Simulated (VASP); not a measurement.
# ZnAu: formation energy of a vacancy on the Au site, part 2 of 4

Aim: the formation energy and local structure of a vacancy on the Au site in ZnAu. The start is a cell from a database of measured crystal structures.

VASP 6.6.1, plane waves and PAW; the level of theory is named at each step.

So far. Step 2 (The host at zero pressure): The run ended after 4 ionic steps, 0.010 eV below its first step, once forces and stress met EDIFFG = -0.02.

## 3. The supercell without the defect

Level of this step: SCAN; plane waves and PAW (Au, Zn) (VASP).

System of this step: ZnAu. The structure is cubic, space group Pm-3m (No. 221). Conventional cell: a = 3.120 Å, b = 3.120 Å, c = 3.120 Å, α = 90.00°, β = 90.00°, γ = 90.00°. Nearest to Au lie 8 Zn at 2.70 Å. Nearest to Zn lie 8 Au at 2.70 Å. Farther neighbours are not listed.

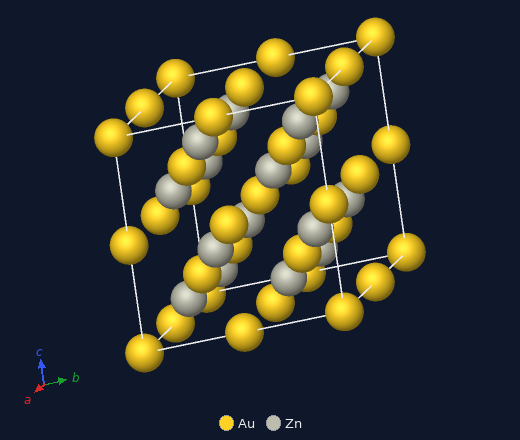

The cell of this step (gold yellow, zinc light grey). Some periodic images of atoms are drawn too.

The same cell, mesh and cutoff without the defect give the energy to subtract and, in a gapped host, the band edges to count from, so that most errors cancel.

The input, INCAR:

```
SYSTEM = ZnAu
PREC = Normal
ENCUT = 300
EDIFF = 1E-05
NELM = 120
ISMEAR = 1
SIGMA = 0.2
LREAL = Auto
ALGO = Normal
METAGGA = SCAN
LASPH = .TRUE.
NBANDS = 216
LORBIT = 11
LWAVE = .FALSE.
LCHARG = .FALSE.
KPAR = 4
```

The input, POSCAR:

```
ZnAu
1.0
    0.0000000000      6.2407191408      6.2407191408
    6.2407191408      0.0000000000      6.2407191408
    6.2407191408      6.2407191408      0.0000000000
Au Zn
16 16
Direct
    0.0000000000      0.0000000000      0.0000000000
    0.5000000000      0.0000000000      0.0000000000
    0.0000000000      0.5000000000      0.0000000000
    0.0000000000      0.0000000000      0.5000000000
    0.2500000000      0.2500000000      0.2500000000
    0.5000000000      0.5000000000      0.0000000000
    0.5000000000      0.0000000000      0.5000000000
    0.7500000000      0.2500000000      0.2500000000
    0.0000000000      0.5000000000      0.5000000000
    0.2500000000      0.7500000000      0.2500000000
    0.2500000000      0.2500000000      0.7500000000
    0.5000000000      0.5000000000      0.5000000000
    0.7500000000      0.7500000000      0.2500000000
    0.7500000000      0.2500000000      0.7500000000
    0.2500000000      0.7500000000      0.7500000000
    0.7500000000      0.7500000000      0.7500000000
    0.1250000000      0.1250000000      0.1250000000
    0.6250000000      0.1250000000      0.1250000000
    0.1250000000      0.6250000000      0.1250000000
    0.1250000000      0.1250000000      0.6250000000
    0.3750000000      0.3750000000      0.3750000000
    0.6250000000      0.6250000000      0.1250000000
    0.6250000000      0.1250000000      0.6250000000
    0.8750000000      0.3750000000      0.3750000000
    0.1250000000      0.6250000000      0.6250000000
    0.3750000000      0.8750000000      0.3750000000
    0.3750000000      0.3750000000      0.8750000000
    0.6250000000      0.6250000000      0.6250000000
    0.8750000000      0.8750000000      0.3750000000
    0.8750000000      0.3750000000      0.8750000000
    0.3750000000      0.8750000000      0.8750000000
    0.8750000000      0.8750000000      0.8750000000
```

The input, KPOINTS:

```
Automatic mesh
0
Gamma
3 3 3
0 0 0
```

Potentials, in the order of the species: Au and Zn (PBE family, release 64).

Run with:

```console
> mpirun -np 4 vasp_std
```

What it wrote:

```text
[banner, memory and clock lines left out]
running    4 mpi-ranks, on    1 nodes
 distrk:  each k-point on    1 cores,    4 groups
 distr:  one band on    1 cores,    1 groups

 POSCAR found type information on POSCAR AuZn
 POSCAR found :  2 types and      32 ions
 [... a notice as in an earlier step ...]

 LDA part: xc-table for (None), standard interpolation
 POSCAR, INCAR and KPOINTS ok, starting setup
 FFT: planning ... GRIDC
 FFT: planning ... GRID_SOFT
 FFT: planning ... GRID
 WAVECAR not read
 entering main loop
       N       E                     dE             d eps       ncg     rms          rms(c)
DAV:   1     0.201368546154E+04    0.20137E+04   -0.11627E+05  1728   0.164E+03
DAV:   2    -0.928543550381E+03   -0.29422E+04   -0.28050E+04  1728   0.462E+02
DAV:   3    -0.141077198980E+04   -0.48223E+03   -0.44750E+03  1784   0.165E+02
DAV:   4    -0.143704374632E+04   -0.26272E+02   -0.25632E+02  1872   0.441E+01
DAV:   5    -0.143749818393E+04   -0.45444E+00   -0.45204E+00  1848   0.487E+00    0.415E+01
DAV:   6    -0.133146739892E+04    0.10603E+03   -0.12463E+02  1824   0.353E+01    0.254E+01
DAV:   7    -0.133120057519E+04    0.26682E+00   -0.62112E+00  1936   0.117E+01    0.142E+01
DAV:   8    -0.133155793523E+04   -0.35736E+00   -0.20684E+00  1800   0.488E+00    0.219E+00
DAV:   9    -0.133147760397E+04    0.80331E-01   -0.27828E-01  1968   0.229E+00    0.910E-01
DAV:  10    -0.133148617999E+04   -0.85760E-02   -0.75971E-02  1760   0.855E-01    0.262E-01
DAV:  11    -0.133149080370E+04   -0.46237E-02   -0.53134E-03  1808   0.194E-01    0.101E-01
DAV:  12    -0.133149111558E+04   -0.31188E-03   -0.43113E-04  1896   0.711E-02    0.246E-02
DAV:  13    -0.133149116225E+04   -0.46668E-04   -0.54244E-05  1560   0.281E-02    0.115E-02
DAV:  14    -0.133149104989E+04    0.11236E-03   -0.46105E-06   928   0.960E-03    0.382E-03
DAV:  15    -0.133149105992E+04   -0.10033E-04   -0.31150E-06   912   0.492E-03    0.135E-03
DAV:  16    -0.133149106853E+04   -0.86131E-05   -0.21000E-07   912   0.257E-03
   1 F= -.13314911E+04 E0= -.13314862E+04  d E =-.146109E-01
```

The job ended after 1.7 min (4 MPI ranks of AMD EPYC 9R45, shared host; peak memory 1.3 GiB).

Parts of OUTCAR (step 3):

```text
  LATTYP: Found a face centered cubic cell.
 ALAT       =    12.4814382816

The static configuration has the point symmetry O_h .

 Found      4 irreducible k-points:

   k-points           NKPTS =      4   k-points in BZ     NKDIM =      4   number of bands    NBANDS=    216

   dimension x,y,z NGX =    40 NGY =   40 NGZ =   40
   dimension x,y,z NGXF=    80 NGYF=   80 NGZF=   80

   ENCUT  =  300.0 eV  22.05 Ry    4.70 a.u.  12.46 12.46 12.46*2*pi/ulx,y,z

   NELECT =     368.0000    total number of electrons

 E-fermi :   7.2470

 k-point     1 :       0.0000    0.0000    0.0000
  band No.  band energies     occupation
    ...
    177       4.9367      2.00000
    178       4.9367      2.00000
    179       4.9369      2.00000
    180       4.9369      2.00000
    181       4.9369      2.00000
    182       7.8209     -0.00038
    183       7.8209     -0.00038
    184       7.8209     -0.00038
    185       9.0593     -0.00000
    186      10.2511     -0.00000
    ...

 k-point     2 :       0.3333    0.0000    0.0000
  band No.  band energies     occupation
    ...
    177       5.1426      2.00000
    178       5.1429      2.00000
    179       6.1807      2.00000
    180       6.1807      2.00000
    181       6.1810      2.00000
    182       7.3371      0.31636
    183       7.3371      0.31636
    184       7.3374      0.31466
    185       7.4178     -0.00526
    186       8.2954     -0.00000
    ...

  Total        1.4229582      1.4229582      1.4229582     -0.0000000      0.0000000     -0.0000000
  in kB        4.6899564      4.6899564      4.6899564     -0.0000000      0.0000000     -0.0000000
  external PRESSURE =       4.6899564 kB  Pullay stress =       0.0000000 kB

  energy-cutoff  :      300.00
  volume of cell :      486.11
      direct lattice vectors                 reciprocal lattice vectors
     0.000000000  6.240719141  6.240719141    -0.080118972  0.080118972  0.080118972
     6.240719141  0.000000000  6.240719141     0.080118972 -0.080118972  0.080118972
     6.240719141  6.240719141  0.000000000     0.080118972  0.080118972 -0.080118972

 POSITION                                       TOTAL-FORCE (eV/Angst)
 -----------------------------------------------------------------------------------
      0.00000      0.00000      0.00000         0.000000      0.000000      0.000000
      0.00000      3.12036      3.12036        -0.000000     -0.000000     -0.000000
      3.12036      0.00000      3.12036        -0.000000     -0.000000     -0.000000
      3.12036      3.12036      0.00000        -0.000000     -0.000000     -0.000000
      3.12036      3.12036      3.12036        -0.000000      0.000000     -0.000000
      3.12036      3.12036      6.24072        -0.000000     -0.000000      0.000000
      3.12036      6.24072      3.12036        -0.000000     -0.000000      0.000000
      3.12036      6.24072      6.24072         0.000000      0.000000      0.000000
      6.24072      3.12036      3.12036         0.000000      0.000000      0.000000
      6.24072      3.12036      6.24072        -0.000000      0.000000      0.000000
      6.24072      6.24072      3.12036        -0.000000      0.000000      0.000000
      6.24072      6.24072      6.24072        -0.000000     -0.000000      0.000000
      6.24072      6.24072      9.36108         0.000000      0.000000      0.000000
      6.24072      9.36108      6.24072         0.000000      0.000000     -0.000000
      9.36108      6.24072      6.24072        -0.000000     -0.000000      0.000000
      9.36108      9.36108      9.36108         0.000000      0.000000     -0.000000
      1.56018      1.56018      1.56018         0.000000     -0.000000     -0.000000
      1.56018      4.68054      4.68054         0.000000      0.000000     -0.000000
      4.68054      1.56018      4.68054        -0.000000      0.000000     -0.000000
      4.68054      4.68054      1.56018         0.000000     -0.000000     -0.000000
      4.68054      4.68054      4.68054        -0.000000      0.000000     -0.000000
      4.68054      4.68054      7.80090        -0.000000      0.000000     -0.000000
      4.68054      7.80090      4.68054        -0.000000     -0.000000      0.000000
      4.68054      7.80090      7.80090        -0.000000      0.000000     -0.000000
      7.80090      4.68054      4.68054         0.000000     -0.000000      0.000000
      7.80090      4.68054      7.80090         0.000000     -0.000000     -0.000000
      7.80090      7.80090      4.68054        -0.000000      0.000000      0.000000
      7.80090      7.80090      7.80090         0.000000      0.000000      0.000000
      7.80090      7.80090     10.92126        -0.000000      0.000000      0.000000
      7.80090     10.92126      7.80090        -0.000000      0.000000      0.000000
     10.92126      7.80090      7.80090         0.000000     -0.000000      0.000000
     10.92126     10.92126     10.92126         0.000000     -0.000000      0.000000
 -----------------------------------------------------------------------------------
    total drift:                                0.000000     -0.000000     -0.000000

  FREE ENERGIE OF THE ION-ELECTRON SYSTEM (eV)
  ---------------------------------------------------
  free  energy   TOTEN  =     -1331.4910685345 eV

  energy  without entropy=    -1331.4764575855  energy(sigma->0) =    -1331.48619822

 total charge
# of ion       s       p       d       tot
------------------------------------------
    1        0.656   0.393   8.688   9.737
    2        0.656   0.393   8.688   9.737
    3        0.656   0.393   8.688   9.737
    4        0.656   0.393   8.688   9.737
    5        0.656   0.393   8.688   9.737
    6        0.656   0.393   8.688   9.737
    7        0.656   0.393   8.688   9.737
    8        0.656   0.393   8.688   9.737
    9        0.656   0.393   8.688   9.737
   10        0.656   0.393   8.688   9.737
   11        0.656   0.393   8.688   9.737
   12        0.656   0.393   8.688   9.737
   13        0.656   0.393   8.688   9.737
   14        0.656   0.393   8.688   9.737
   15        0.656   0.393   8.688   9.737
   16        0.656   0.393   8.688   9.737
   17        0.510   0.467   9.780  10.757
   18        0.510   0.467   9.780  10.757
   19        0.510   0.467   9.780  10.757
   20        0.510   0.467   9.780  10.757
   21        0.510   0.467   9.780  10.757
   22        0.510   0.467   9.780  10.757
   23        0.510   0.467   9.780  10.757
   24        0.510   0.467   9.780  10.757
   25        0.510   0.467   9.780  10.757
   26        0.510   0.467   9.780  10.757
   27        0.510   0.467   9.780  10.757
   28        0.510   0.467   9.780  10.757
   29        0.510   0.467   9.780  10.757
   30        0.510   0.467   9.780  10.757
   31        0.510   0.467   9.780  10.757
   32        0.510   0.467   9.780  10.757
--------------------------------------------------
tot         18.660  13.761 295.490 327.911

[... 1 part as in an earlier step ...]

[... 5 further parts left out ...]
```

The k-mesh is coarse for a metal.

Numbers from this step:

| Quantity | Value |
| --- | --- |
| electronic cycles | 16 |
| electrons | 368 |
| free energy (TOTEN) | -1331.4911 eV |
| energy at zero smearing | -1331.4862 eV |
| Fermi energy | 7.247 eV |

The host is treated as a metal, as its relaxation found a gap under 0.3 eV or none, and only the neutral defect is run.

## 4. Reference Au

This step: SCAN; plane waves and PAW (Au) (VASP 6.6.1).

System of this step: Au. It takes space group Fm-3m (No. 225, cubic). The conventional cell has a = 4.080 Å, b = 4.080 Å, c = 4.080 Å, α = 90.00°, β = 90.00°, γ = 90.00°. Nearest to Au lie 12 Au at 2.88 Å.

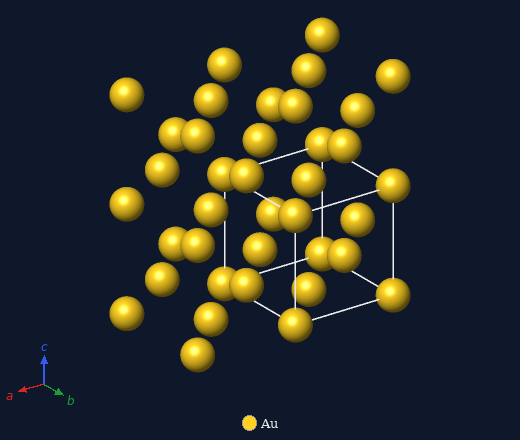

The cell of this step (gold yellow). 2×1×2 conventional cells are drawn. Some periodic images of atoms are drawn too.

The reference for Au is its crystal, relaxed at the cutoff of the large cell.

The input, INCAR:

```
SYSTEM = Au
PREC = Normal
ENCUT = 300
EDIFF = 1E-05
NELM = 120
ISMEAR = 1
SIGMA = 0.1
LREAL = Auto
ALGO = Normal
METAGGA = SCAN
LASPH = .TRUE.
NBANDS = 11
LORBIT = 11
LWAVE = .FALSE.
LCHARG = .FALSE.
KPAR = 4
IBRION = 2
NSW = 25
ISIF = 3
EDIFFG = -0.02
POTIM = 0.4
```

The input, POSCAR:

```
Au
1.0
    0.0000000000      2.0400000000      2.0400000000
    2.0400000000      0.0000000000      2.0400000000
    2.0400000000      2.0400000000      0.0000000000
Au
1
Direct
    0.0000000000      0.0000000000      0.0000000000
```

The input, KPOINTS:

```
Automatic mesh
0
Gamma
11 11 11
0 0 0
```

The projector-augmented-wave data sets are Au (PBE family, release 64).

Run with:

```console
> mpirun -np 4 vasp_std
```

What it wrote:

```text
[banner, memory and clock lines left out]
running    4 mpi-ranks, on    1 nodes
 distrk:  each k-point on    1 cores,    4 groups
 distr:  one band on    1 cores,    1 groups

 POSCAR found type information on POSCAR Au
 POSCAR found :  1 types and       1 ions
|                                                                             |
|               ----> ADVICE to this user running VASP <----                  |
|                                                                             |
|     You have a (more or less) 'small supercell' and for smaller cells       |
|     it is recommended to use the reciprocal-space projection scheme!        |
|     The real-space optimization is not efficient for small cells and it     |
|     is also less accurate ...                                               |
|     Therefore, set LREAL=.FALSE. in the INCAR file.                         |
|                                                                             |

 [... a notice as in an earlier step ...]

 LDA part: xc-table for (None), standard interpolation
 POSCAR, INCAR and KPOINTS ok, starting setup
 FFT: planning ... GRIDC
 FFT: planning ... GRID_SOFT
 FFT: planning ... GRID
 WAVECAR not read
 entering main loop
       N       E                     dE             d eps       ncg     rms          rms(c)
DAV:   1    -0.448695207775E+02   -0.44870E+02   -0.42323E+03  1552   0.556E+02
DAV:   2    -0.741204283602E+02   -0.29251E+02   -0.27673E+02  1382   0.139E+02
DAV:   3    -0.743656023990E+02   -0.24517E+00   -0.24511E+00  1411   0.124E+01
DAV:   4    -0.743661062641E+02   -0.50387E-03   -0.50386E-03  1349   0.657E-01
DAV:   5    -0.743661087389E+02   -0.24748E-05   -0.24754E-05  1412   0.440E-02    0.103E+01
DAV:   6    -0.692364924830E+02    0.51296E+01   -0.61543E+00  1289   0.228E+01    0.657E+00
DAV:   7    -0.692262326122E+02    0.10260E-01   -0.12182E-01  1307   0.277E+00    0.380E+00
DAV:   8    -0.692218837767E+02    0.43488E-02   -0.10221E-02  1340   0.899E-01    0.179E-01
DAV:   9    -0.692210924721E+02    0.79130E-03   -0.20733E-03  1355   0.391E-01    0.490E-02
DAV:  10    -0.692211542757E+02   -0.61804E-04   -0.60654E-04  1301   0.231E-01    0.457E-02
DAV:  11    -0.692211660297E+02   -0.11754E-04   -0.98919E-05  1334   0.827E-02    0.135E-02
DAV:  12    -0.692211727309E+02   -0.67012E-05   -0.47819E-06   664   0.206E-02
   1 F= -.69221173E+02 E0= -.69221270E+02  d E =-.692212E+02
 curvature:   0.00 expect dE= 0.000E+00 dE for cont linesearch  0.000E+00
 trial: gam= 0.00000 g(F)=  0.123E-59 g(S)=  0.201E-03 ort = 0.000E+00 (trialstep = 0.100E+01)
 search vector abs. value=  0.201E-03
 bond charge predicted
       N       E                     dE             d eps       ncg     rms          rms(c)
DAV:   1    -0.692233471116E+02   -0.21811E-02   -0.48970E-02  1304   0.216E+00    0.297E-01
DAV:   2    -0.692213967985E+02    0.19503E-02   -0.72892E-03  1292   0.656E-01    0.112E-01
DAV:   3    -0.692212319825E+02    0.16482E-03   -0.32903E-04  1310   0.158E-01    0.840E-02
DAV:   4    -0.692211107414E+02    0.12124E-03   -0.99210E-05  1301   0.669E-02    0.143E-02
DAV:   5    -0.692211141488E+02   -0.34074E-05   -0.27153E-05   664   0.435E-02
   2 F= -.69221114E+02 E0= -.69221210E+02  d E =0.585821E-04
 trial-energy change:    0.000059  1 .order    0.000004   -0.000201    0.000208
 step:   0.3165(harm=  0.4911)  dis= 0.00000  next Energy=   -69.221203 (dE=-0.300E-04)
 bond charge predicted
       N       E                     dE             d eps       ncg     rms          rms(c)
DAV:   1    -0.692224003414E+02   -0.12896E-02   -0.23609E-02  1292   0.150E+00    0.205E-01
DAV:   2    -0.692211334350E+02    0.12669E-02   -0.35249E-03  1289   0.457E-01    0.751E-02
DAV:   3    -0.692211321586E+02    0.12764E-05   -0.14839E-04  1319   0.106E-01    0.560E-02
DAV:   4    -0.692212132014E+02   -0.81043E-04   -0.47298E-05  1295   0.465E-02    0.997E-03
DAV:   5    -0.692212047612E+02    0.84402E-05   -0.13194E-05   646   0.304E-02
   3 F= -.69221205E+02 E0= -.69221302E+02  d E =-.320303E-04
 curvature:  -0.22 expect dE=-0.161E-05 dE for cont linesearch -0.161E-05
 trial: gam= 0.00000 g(F)=  0.116E-60 g(S)=  0.744E-05 ort =-0.386E-04 (trialstep = 0.863E+00)
 search vector abs. value=  0.744E-05
 reached required accuracy - stopping structural energy minimisation
```

Elapsed: 7.8 s, on 4 MPI ranks; peak memory 0.31 GiB.

From OUTCAR (step 4):

```text
  LATTYP: Found a face centered cubic cell.
 ALAT       =     4.0800000000

The static configuration has the point symmetry O_h .

 Found     56 irreducible k-points:

   k-points           NKPTS =     56   k-points in BZ     NKDIM =     56   number of bands    NBANDS=     11

   dimension x,y,z NGX =    12 NGY =   12 NGZ =   12
   dimension x,y,z NGXF=    24 NGYF=   24 NGZF=   24

   ENCUT  =  300.0 eV  22.05 Ry    4.70 a.u.   4.07  4.07  4.07*2*pi/ulx,y,z

   NELECT =      11.0000    total number of electrons

 E-fermi :   9.1585

 k-point     1 :       0.0000    0.0000    0.0000
  band No.  band energies     occupation
    ...
      2       4.3628      2.00000
      3       4.3628      2.00000
      4       4.3634      2.00000
      5       5.8853      2.00000
      6       5.8853      2.00000
      7      24.6639      0.00000
      8      28.6458      0.00000
      9      28.6470      0.00000
     10      28.6470      0.00000
     11      34.0119      0.00000

 k-point     2 :       0.0909    0.0000    0.0000
  band No.  band energies     occupation
    ...
      2       4.2705      2.00000
      3       4.4619      2.00000
      4       4.4626      2.00000
      5       5.8449      2.00000
      6       5.8451      2.00000
      7      24.9895      0.00000
      8      26.9797      0.00000
      9      28.9830      0.00000
     10      28.9841      0.00000
     11      34.5695      0.00000

  Total       -0.0080169     -0.0080169     -0.0080169      0.0000000     -0.0000000     -0.0000000
  in kB       -0.7553210     -0.7553210     -0.7553210      0.0000000     -0.0000000     -0.0000000
  external PRESSURE =      -0.7553210 kB  Pullay stress =       0.0000000 kB

  energy-cutoff  :      300.00
  volume of cell :       17.01
      direct lattice vectors                 reciprocal lattice vectors
    -0.000000000  2.041037278  2.041037278    -0.244973478  0.244973478  0.244973478
     2.041037278 -0.000000000  2.041037278     0.244973478 -0.244973478  0.244973478
     2.041037278  2.041037278 -0.000000000     0.244973478  0.244973478 -0.244973478

 POSITION                                       TOTAL-FORCE (eV/Angst)
 -----------------------------------------------------------------------------------
      0.00000      0.00000      0.00000         0.000000     -0.000000     -0.000000
 -----------------------------------------------------------------------------------
    total drift:                               -0.000000     -0.000000      0.000000

  FREE ENERGIE OF THE ION-ELECTRON SYSTEM (eV)
  ---------------------------------------------------
  free  energy   TOTEN  =       -69.2212047612 eV

  energy  without entropy=      -69.2214954134  energy(sigma->0) =      -69.22130165

 total charge
# of ion       s       p       d       tot
------------------------------------------
    1        0.550   0.333   8.755   9.638

[... 2 parts as in an earlier step ...]

[... 7 further parts left out ...]
```

CONTCAR:

```
Au
   1.00000000000000
    -0.0000000000000000    2.0410372778840800    2.0410372778840800
     2.0410372778840800   -0.0000000000000000    2.0410372778840800
     2.0410372778840800    2.0410372778840800   -0.0000000000000000
  Au
     1
Direct
     0.0000000000000000    0.0000000000000000    0.0000000000000000
```

Little changed from the start: no atom moved by 0.005 Å and no cell edge by 0.1 %.

Numbers from this step:

- electronic cycles: 22
- electrons: 11
- free energy (TOTEN): -69.2212 eV
- energy at zero smearing: -69.2213 eV
- Fermi energy: 9.159 eV

The run ended after 3 ionic steps, 0.000 eV below its first step, once forces and stress met EDIFFG = -0.02.

Energy at zero smearing: -69.22130 eV.

(Continued in part 3 of 4.)

[Lines on the potential files, build, host, timing and source positions are cut from VASP's logs without a mark.]

[Logs are printed without paths, hosts, clocks, repeated set-up lines and the standing remarks that a program may print on its own settings, such as how far it seeks lower states.]

[Hosts, paths, dates, database ids (printed as entryN), source tags and the programs' standing remarks are cut or masked in the printed files.]

[Runs that stopped without an error message from VASP are left out.]

[In band tables of VASP the shares of atoms and orbitals are scaled to a sum of 1 inside the atoms' spheres.]
